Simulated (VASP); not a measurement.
# InPd: vacancies and antisites compared, part 3 of 7

Wanted: a map of the native defects of InPd, all in one supercell and at one level. The start is a computed cell from the Materials Project.

VASP 6.6.1, plane waves and PAW; the level of theory is named at each step.

So far. Step 2 (The host at zero pressure): The run ended after 3 ionic steps, 0.008 eV below its first step, once forces and stress met EDIFFG = -0.02. Step 3 (The perfect supercell): The host is treated as a metal, as its relaxation found a gap under 0.3 eV or none, and only the neutral defect is run.

**4. Reference In**

This step: PBEsol; plane waves and PAW (In) (VASP 6.6.1).

System of this step: In. The structure is tetragonal, space group I4/mmm (No. 139). The conventional cell has a = 3.246 Å, b = 3.246 Å, c = 4.939 Å, α = 90.00°, β = 90.00°, γ = 90.00°. Nearest to In lie 12 In at 3.25 to 3.37 Å.

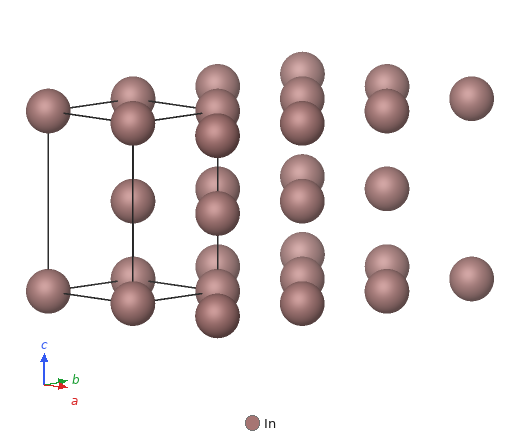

The cell of this step (indium brown). 2×3×1 conventional cells are drawn. Some periodic images of atoms are drawn too.

The reference for In is its crystal, relaxed at the cutoff of the large cell.

INCAR

```
SYSTEM = In
PREC = Normal
ENCUT = 300
EDIFF = 1E-05
NELM = 120
ISMEAR = 1
SIGMA = 0.1
LREAL = Auto
ALGO = Fast
GGA = PS
NBANDS = 7
LORBIT = 11
LWAVE = .FALSE.
LCHARG = .FALSE.
KPAR = 8
LASPH = .TRUE.
IBRION = 2
NSW = 25
ISIF = 3
EDIFFG = -0.02
POTIM = 0.4
```

POSCAR

```
In
1.0
   -1.6228100628      1.6228100628      2.4694200000
    1.6228100628     -1.6228100628      2.4694200000
    1.6228100628      1.6228100628     -2.4694200000
In
1
Direct
    0.0000000000      0.0000000000      0.0000000000
```

KPOINTS

```
Automatic mesh
0
Gamma
11 11 11
0 0 0
```

Potentials, in the order of the species: In (PBE family, release 64).

Started as:

```console
mpirun -np 8 vasp_std
```

Log:

```text
[banner, memory and clock lines left out]
running    8 mpi-ranks, on    1 nodes
 distrk:  each k-point on    1 cores,    8 groups
 distr:  one band on    1 cores,    1 groups

 POSCAR found type information on POSCAR In
 POSCAR found :  1 types and       1 ions
 [... a notice as in an earlier step ...]

|                                                                             |
|               ----> ADVICE to this user running VASP <----                  |
|                                                                             |
|     You have a (more or less) 'small supercell' and for smaller cells       |
|     it is recommended to use the reciprocal-space projection scheme!        |
|     The real-space optimization is not efficient for small cells and it     |
|     is also less accurate ...                                               |
|     Therefore, set LREAL=.FALSE. in the INCAR file.                         |
|                                                                             |

 [... a notice as in an earlier step ...]

 LDA part: xc-table for (Slater+PW92), standard interpolation
 POSCAR, INCAR and KPOINTS ok, starting setup
 FFT: planning ... GRIDC
 FFT: planning ... GRID_SOFT
 FFT: planning ... GRID
 WAVECAR not read
 entering main loop
       N       E                     dE             d eps       ncg     rms          rms(c)
DAV:   1    -0.142128064503E+01   -0.14213E+01   -0.60446E+02  1848   0.155E+02
DAV:   2    -0.299023401460E+01   -0.15690E+01   -0.14961E+01  2324   0.177E+01
DAV:   3    -0.300044565288E+01   -0.10212E-01   -0.10210E-01  2226   0.153E+00
DAV:   4    -0.300045448992E+01   -0.88370E-05   -0.88370E-05  2744   0.497E-02
DAV:   5    -0.300045449288E+01   -0.29611E-08   -0.28106E-08  2233   0.578E-04    0.251E+00
RMM:   6    -0.298198390136E+01    0.18471E-01   -0.16625E-03  1764   0.173E-01    0.144E+00
RMM:   7    -0.296932031741E+01    0.12664E-01   -0.68276E-03  1846   0.344E-01    0.182E-01
RMM:   8    -0.296942881916E+01   -0.10850E-03   -0.31267E-04  1764   0.880E-02    0.615E-02
RMM:   9    -0.296942008400E+01    0.87352E-05   -0.60420E-05  1740   0.371E-02
   1 F= -.29694201E+01 E0= -.29694684E+01  d E =-.296942E+01
 curvature:   0.00 expect dE= 0.000E+00 dE for cont linesearch  0.000E+00
 trial: gam= 0.00000 g(F)=  0.117E-64 g(S)=  0.715E-03 ort = 0.000E+00 (trialstep = 0.100E+01)
 search vector abs. value=  0.715E-03
 bond charge predicted
       N       E                     dE             d eps       ncg     rms          rms(c)
DAV:   1    -0.297001232401E+01   -0.58350E-03   -0.46563E-03  2548   0.221E-01    0.657E-02
RMM:   2    -0.296995751586E+01    0.54808E-04   -0.45826E-05  1685   0.408E-02    0.366E-02
RMM:   3    -0.296992401078E+01    0.33505E-04   -0.33247E-05  1760   0.251E-02    0.975E-03
RMM:   4    -0.296992431037E+01   -0.29959E-06   -0.25955E-06   972   0.916E-03
   2 F= -.29699243E+01 E0= -.29699404E+01  d E =-.504226E-03
[... from here on, the cycles between the ionic steps are left out ...]
   3 F= -.29699862E+01 E0= -.29699761E+01  d E =-.566072E-03
   4 F= -.29699901E+01 E0= -.29699721E+01  d E =-.569998E-03
   5 F= -.29703117E+01 E0= -.29702360E+01  d E =-.321616E-03
   6 F= -.29712272E+01 E0= -.29711630E+01  d E =-.123707E-02
   7 F= -.29703085E+01 E0= -.29700357E+01  d E =-.318446E-03
   8 F= -.29712998E+01 E0= -.29711983E+01  d E =-.130969E-02
   9 F= -.29713099E+01 E0= -.29712150E+01  d E =-.131980E-02
 curvature:  -1.72 expect dE=-0.135E-03 dE for cont linesearch -0.368E-07
 trial: gam= 0.10526 g(F)=  0.249E-64 g(S)=  0.782E-04 ort =-0.248E-05 (trialstep = 0.208E+01)
 search vector abs. value=  0.809E-04
 bond charge predicted
       N       E                     dE             d eps       ncg     rms          rms(c)
DAV:   1    -0.297140026455E+01   -0.90268E-04   -0.21675E-03  2408   0.146E-01    0.524E-02
RMM:   2    -0.297136515895E+01    0.35106E-04   -0.16825E-05  1412   0.246E-02    0.285E-02
RMM:   3    -0.297134253229E+01    0.22627E-04   -0.19027E-05  1624   0.186E-02    0.746E-03
RMM:   4    -0.297134311679E+01   -0.58450E-06   -0.17020E-06   913   0.732E-03
  10 F= -.29713431E+01 E0= -.29712420E+01  d E =-.332318E-04
 trial-energy change:   -0.000033  1 .order   -0.000041   -0.000162    0.000081
 step:   1.3884(harm=  1.3884)  dis= 0.00000  next Energy=    -2.971364 (dE=-0.541E-04)
 reached required accuracy - stopping structural energy minimisation
```

The job ended after 11 s (8 MPI ranks of AMD EPYC 7R13 (Zen 3), shared host; peak memory 0.75 GiB; 83 s of CPU time).

Parts of OUTCAR (step 4):

```text
  LATTYP: Found a body centered tetragonal cell.
 ALAT       =     3.2456201256
 C/A-ratio  =     1.5216937931

 Subroutine GETGRP returns: Found 16 space group operations
 (whereof 16 operations were pure point group operations)

The static configuration has the point symmetry D_4h.

 Found    126 irreducible k-points:

   k-points           NKPTS =    126   k-points in BZ     NKDIM =    126   number of bands    NBANDS=      7

   dimension x,y,z NGX =    14 NGY =   14 NGZ =   14
   dimension x,y,z NGXF=    28 NGYF=   28 NGZF=   28

   ENCUT  =  300.0 eV  22.05 Ry    4.70 a.u.   4.76  4.76  4.76*2*pi/ulx,y,z

   NELECT =       3.0000    total number of electrons

 E-fermi :   4.9649

 k-point     1 :       0.0000    0.0000    0.0000
  band No.  band energies     occupation
      1      -4.7014      2.00000
      2      15.6496      0.00000
      3      15.6496      0.00000
      4      15.7612      0.00000
      5      16.5417      0.00000
      6      17.8686      0.00000
    ...

 k-point     2 :       0.0909    0.0000   -0.0000
  band No.  band energies     occupation
      1      -4.5184      2.00000
      2      13.5367      0.00000
      3      15.2766      0.00000
      4      15.3408      0.00000
      5      16.2956      0.00000
      6      18.5152      0.00000
    ...

  Total       -0.0136749     -0.0136749     -0.0106480      0.0000000      0.0000000      0.0000000
  in kB       -0.8493220     -0.8493220     -0.6613287      0.0000000      0.0000000      0.0000000
  external PRESSURE =      -0.7866575 kB  Pullay stress =       0.0000000 kB

  energy-cutoff  :      300.00
  volume of cell :       25.80
      direct lattice vectors                 reciprocal lattice vectors
    -1.634506774  1.634506774  2.413958433     0.000000000  0.305902678  0.207128670
     1.634506774 -1.634506774  2.413958433     0.305902678  0.000000000  0.207128670
     1.634506774  1.634506774 -2.413958433     0.305902678  0.305902678 -0.000000000

 POSITION                                       TOTAL-FORCE (eV/Angst)
 -----------------------------------------------------------------------------------
     -0.00000      0.00000      0.00000        -0.000000     -0.000000      0.000000
 -----------------------------------------------------------------------------------
    total drift:                               -0.000000     -0.000000     -0.000000

  FREE ENERGIE OF THE ION-ELECTRON SYSTEM (eV)
  ---------------------------------------------------
  free  energy   TOTEN  =        -2.9713431168 eV

  energy  without entropy=       -2.9710398229  energy(sigma->0) =       -2.97124202

 total charge
# of ion       s       p       d       tot
------------------------------------------
    1        1.366   0.957   0.103   2.426

[... 1 part as in an earlier step ...]

[... 7 further parts left out ...]
```

CONTCAR:

```
In
   1.00000000000000
    -1.6345067742173625    1.6345067742173627    2.4139584328209369
     1.6345067742173625   -1.6345067742173622    2.4139584328209369
     1.6345067742173625    1.6345067742173622   -2.4139584328209369
  In
     1
Direct
     0.0000000000000000    0.0000000000000000    0.0000000000000000
```

The run keeps the 16 symmetry operations of its start, so it cannot find a distortion of lower symmetry.

The steps of the relaxation:

```csv
step,energy less that of the first step (eV),largest force (eV/Å),pressure (GPa),volume (Å³)
1,0.0000,0.0000,-0.43,26.01
2,-0.0005,0.0000,-0.06,25.80
3,-0.0006,0.0000,0.08,25.71
4,-0.0006,0.0000,0.11,25.68
5,-0.0009,0.0000,0.11,25.67
6,-0.0018,0.0000,0.14,25.65
7,-0.0009,0.0000,0.35,25.59
8,-0.0019,0.0000,0.20,25.63
9,-0.0019,0.0000,0.16,25.64
10,-0.0019,0.0000,-0.08,25.80
```

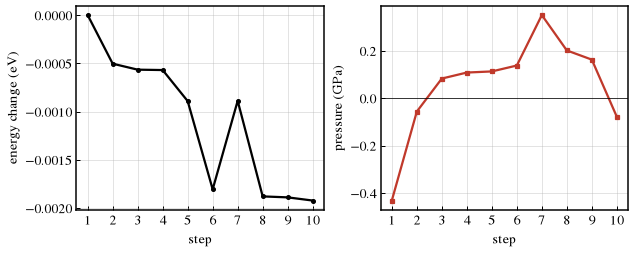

Energy and pressure along the relaxation.

```csv
"conventional cell, symmetrised",before,after,change
a (Å),3.246,3.269,+0.7 %
b (Å),3.246,3.269,+0.7 %
c (Å),4.939,4.828,-2.2 %
volume (Å³/atom),26.01,25.80,-0.8 %
```

The relaxed structure:

```
In
1.0
    -1.63451    1.63451    2.41396
     1.63451   -1.63451    2.41396
     1.63451    1.63451   -2.41396
In
1
Direct
  0.00000 0.00000 0.00000
```

Numbers from this step:

```yaml
electronic_steps: 38
electrons: 3
free_energy_toten: -2.971 eV
energy_at_zero_smearing: -2.971 eV
fermi_energy: 4.965 eV
```

The run ended after 10 ionic steps, 0.002 eV below its first step, once forces and stress met EDIFFG = -0.02.

Energy at zero smearing: -2.97124 eV.

**5. Reference Pd**

This step: PBEsol; plane waves and PAW (Pd) (VASP 6.6.1).

System of this step: Pd. Symmetry: Fm-3m, No. 225, cubic system. Conventional cell: a = 3.890 Å, b = 3.890 Å, c = 3.890 Å, α = 90.00°, β = 90.00°, γ = 90.00°. Nearest to Pd lie 12 Pd at 2.75 Å.

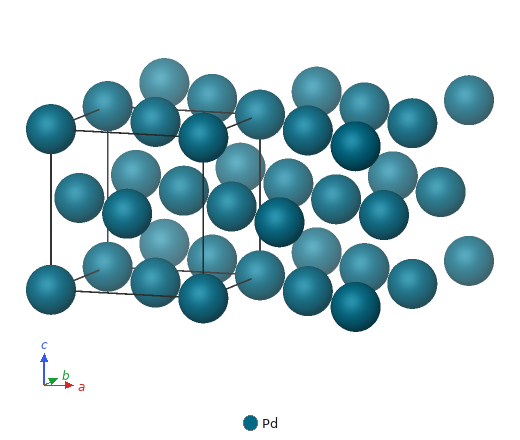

The cell of this step (palladium blue). 2×2×1 conventional cells are drawn. Some periodic images of atoms are drawn too.

The reference for Pd is its crystal, relaxed at the cutoff of the large cell.

Changes to INCAR since step 4:

```diff
@@ -1,2 +1,2 @@
-SYSTEM = In
+SYSTEM = Pd
 PREC = Normal
@@ -10,3 +10,4 @@
 GGA = PS
-NBANDS = 7
+NBANDS = 11
+LASPH = .TRUE.
 LORBIT = 11
@@ -15,3 +16,2 @@
 KPAR = 8
-LASPH = .TRUE.
 IBRION = 2
```

POSCAR

```
Pd
1.0
    0.0000000000      1.9450000000      1.9450000000
    1.9450000000      0.0000000000      1.9450000000
    1.9450000000      1.9450000000      0.0000000000
Pd
1
Direct
    0.0000000000      0.0000000000      0.0000000000
```

KPOINTS

```
Automatic mesh
0
Gamma
12 12 12
0 0 0
```

Potentials, in the order of the species: Pd (PBE family, release 64).

Started as:

```console
mpirun -np 8 vasp_std
```

Log:

```text
[banner, memory and clock lines left out]
running    8 mpi-ranks, on    1 nodes
 distrk:  each k-point on    1 cores,    8 groups
 distr:  one band on    1 cores,    1 groups

 POSCAR found type information on POSCAR Pd
 POSCAR found :  1 types and       1 ions
 [... a notice as in an earlier step ...]

 [... a notice as in an earlier step ...]

 [... a notice as in an earlier step ...]

 LDA part: xc-table for (Slater+PW92), standard interpolation
 POSCAR, INCAR and KPOINTS ok, starting setup
 FFT: planning ... GRIDC
 FFT: planning ... GRID_SOFT
 FFT: planning ... GRID
 WAVECAR not read
 entering main loop
       N       E                     dE             d eps       ncg     rms          rms(c)
DAV:   1     0.237629072819E+02    0.23763E+02   -0.36077E+03  1648   0.525E+02
DAV:   2    -0.606317436808E+01   -0.29826E+02   -0.28626E+02  1833   0.135E+02
DAV:   3    -0.635413916512E+01   -0.29096E+00   -0.29042E+00  1877   0.139E+01
DAV:   4    -0.635555007362E+01   -0.14109E-02   -0.14108E-02  1933   0.104E+00
DAV:   5    -0.635556503260E+01   -0.14959E-04   -0.14958E-04  2085   0.911E-02    0.828E+00
RMM:   6    -0.598899919024E+01    0.36657E+00   -0.49698E-01  1584   0.643E+00    0.371E+00
RMM:   7    -0.597557494243E+01    0.13424E-01   -0.84682E-03  1584   0.986E-01    0.195E+00
RMM:   8    -0.597100941754E+01    0.45655E-02   -0.13640E-03  1584   0.329E-01    0.122E-01
RMM:   9    -0.597101181025E+01   -0.23927E-05   -0.15467E-04  1568   0.925E-02    0.227E-02
RMM:  10    -0.597101809897E+01   -0.62887E-05   -0.36655E-05  1369   0.440E-02
   1 F= -.59710181E+01 E0= -.59703269E+01  d E =-.597102E+01
 curvature:   0.00 expect dE= 0.000E+00 dE for cont linesearch  0.000E+00
 trial: gam= 0.00000 g(F)=  0.844E-63 g(S)=  0.121E-01 ort = 0.000E+00 (trialstep = 0.100E+01)
 search vector abs. value=  0.121E-01
 bond charge predicted
       N       E                     dE             d eps       ncg     rms          rms(c)
DAV:   1    -0.613793170246E+01   -0.16692E+00   -0.30465E+00  1755   0.171E+01    0.293E+00
RMM:   2    -0.596970553196E+01    0.16823E+00   -0.22210E-01  1584   0.418E+00    0.578E-01
RMM:   3    -0.596810081471E+01    0.16047E-02   -0.44376E-03  1584   0.654E-01    0.346E-01
RMM:   4    -0.596826528778E+01   -0.16447E-03   -0.13551E-03  1584   0.310E-01    0.345E-02
RMM:   5    -0.596827045337E+01   -0.51656E-05   -0.10376E-04  1531   0.745E-02    0.173E-02
RMM:   6    -0.596827394803E+01   -0.34947E-05   -0.20651E-05  1290   0.321E-02
   2 F= -.59682739E+01 E0= -.59675837E+01  d E =0.274415E-02
[...]
3 F= -.59734646E+01 E0= -.59727851E+01  d E =-.244648E-02
 curvature:  -0.22 expect dE=-0.227E-04 dE for cont linesearch -0.227E-04
 ZBRENT: interpolating
 opt :   0.3471  next Energy=    -5.973482 (dE=-0.246E-02)
 bond charge predicted
       N       E                     dE             d eps       ncg     rms          rms(c)
DAV:   1    -0.597367538285E+01   -0.21748E-03   -0.34435E-03  1868   0.567E-01    0.963E-02
RMM:   2    -0.597348153317E+01    0.19385E-03   -0.29976E-04  1584   0.153E-01    0.226E-02
RMM:   3    -0.597348147279E+01    0.60379E-07   -0.55507E-06   977   0.210E-02
   4 F= -.59734815E+01 E0= -.59728013E+01  d E =-.246337E-02
 curvature:  -0.17 expect dE=-0.108E-06 dE for cont linesearch -0.108E-06
 trial: gam= 0.00000 g(F)=  0.601E-64 g(S)=  0.622E-06 ort =-0.869E-04 (trialstep = 0.869E+00)
 search vector abs. value=  0.623E-06
 reached required accuracy - stopping structural energy minimisation
```

The job ended after 5 s (8 MPI ranks; peak memory 0.64 GiB; 34 s of CPU time).

Parts of OUTCAR (step 5):

```text
   k-points           NKPTS =     72   k-points in BZ     NKDIM =     72   number of bands    NBANDS=     11

   ENCUT  =  300.0 eV  22.05 Ry    4.70 a.u.   3.88  3.88  3.88*2*pi/ulx,y,z

   NELECT =      10.0000    total number of electrons

 E-fermi :   9.8453

 k-point     1 :       0.0000    0.0000    0.0000
  band No.  band energies     occupation
    ...
      2       6.9495      2.00000
      3       6.9495      2.00000
      4       6.9495      2.00000
      5       8.6249      2.00000
      6       8.6249      2.00000
      7      27.0146      0.00000
      8      31.8740      0.00000
      9      31.8740      0.00000
     10      31.8740      0.00000
     11      35.9622      0.00000

  Total        0.0023187      0.0023187      0.0023187     -0.0000000      0.0000000      0.0000000
  in kB        0.2557580      0.2557580      0.2557580     -0.0000000      0.0000000      0.0000000
  external PRESSURE =       0.2557580 kB  Pullay stress =       0.0000000 kB

 POSITION                                       TOTAL-FORCE (eV/Angst)
 -----------------------------------------------------------------------------------
      0.00000      0.00000      0.00000        -0.000000      0.000000      0.000000
 -----------------------------------------------------------------------------------
    total drift:                               -0.000000     -0.000000     -0.000000

  FREE ENERGIE OF THE ION-ELECTRON SYSTEM (eV)
  ---------------------------------------------------
  free  energy   TOTEN  =        -5.9734814728 eV

  energy  without entropy=       -5.9714408284  energy(sigma->0) =       -5.97280126

[... 3 parts as in an earlier step ...]

[... 13 further parts left out ...]
```

Relaxation path:

```
step  energy less that of the first step (eV)  largest force (eV/Å)  pressure (GPa)  volume (Å³)
   1                                   0.0000                0.0000           -3.53        14.72
   2                                   0.0027                0.0000            4.53        14.17
   3                                  -0.0024                0.0000            0.33        14.51
   4                                  -0.0025                0.0000            0.03        14.53
```

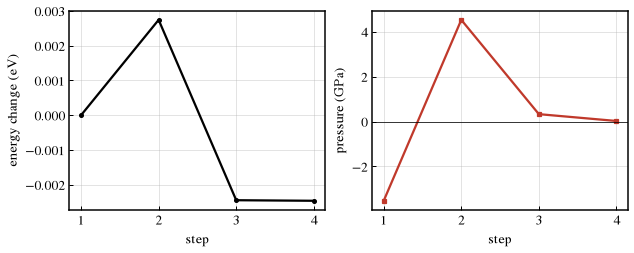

Energy and pressure along the relaxation.

```csv
"conventional cell, symmetrised",before,after,change
a (Å),3.890,3.873,-0.4 %
b (Å),3.890,3.873,-0.4 %
c (Å),3.890,3.873,-0.4 %
volume (Å³/atom),14.72,14.53,-1.3 %
```

The relaxed structure:

```xyz
1
Lattice="0.0000 1.9366 1.9366 1.9366 0.0000 1.9366 1.9366 1.9366 0.0000" Properties=species:S:1:pos:R:3 pbc="T T T"
Pd    0.0000    0.0000    0.0000
```

Numbers from this step:

```yaml
electronic_steps: 24
electrons: 10
free_energy_toten: -5.973 eV
energy_at_zero_smearing: -5.973 eV
fermi_energy: 9.845 eV
```

The run ended after 4 ionic steps, 0.002 eV below its first step, once forces and stress met EDIFFG = -0.02.

Energy at zero smearing: -5.97280 eV.

(Continued in part 4 of 7.)

[Lines on the potential files, build, host, timing and source positions are cut from VASP's logs without a mark.]

[Logs are printed without paths, hosts, clocks, repeated set-up lines and the standing remarks that a program may print on its own settings, such as how far it seeks lower states.]

[Hosts, paths, dates, database ids (printed as entryN), source tags and the programs' standing remarks are cut or masked in the printed files.]

[Runs that stopped without an error message from VASP are left out.]

[In band tables of VASP the shares of atoms and orbitals are scaled to a sum of 1 inside the atoms' spheres.]
